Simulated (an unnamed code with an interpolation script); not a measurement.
# Density of states of In₂O₃: LDA and G₀W₀

In₂O₃ in the trigonal space group R3̄c, with a = 5.487 Å and c = 14.510 Å. LDA levels and G₀W₀ quasiparticle levels, both computed with an electronic-structure code and interpolated to a dense mesh through Wannier functions; each level is drawn as a Gaussian (σ = 0.21 eV), and only the bands next to the gap are shown, the empty ones as far up as the interpolation can be trusted.

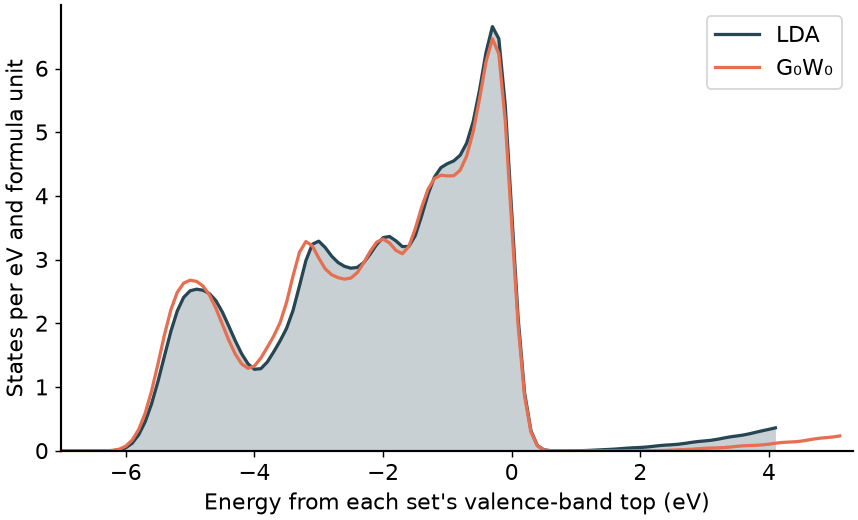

The quasiparticle correction widens the gap from 1.18 to 2.38 eV. The filled bands in the plot are 5.80 eV wide in LDA and 5.86 eV in G₀W₀. Basis and mesh are finite, so the G₀W₀ gap isn't fully converged. It also depends on the LDA levels that it starts from.

Measured cost of this study's runs, whether or not they are used above (LDA, In2O3, 10 atoms, k-mesh 4×4×4, cutoff 420 eV), all on 1 × NVIDIA H100 80GB HBM3 (shared by up to 6 runs) with 3 threads of AMD EPYC 7R13 (Zen 3), shared host:

| run | empty bands | screening cutoff | frequencies | wall time |
| --- | --- | --- | --- | --- |
| SCF and Wannier overlaps | – | – | – | 40 s |
| G0W0 | 424 | 130 eV | contour deformation | 66 s |
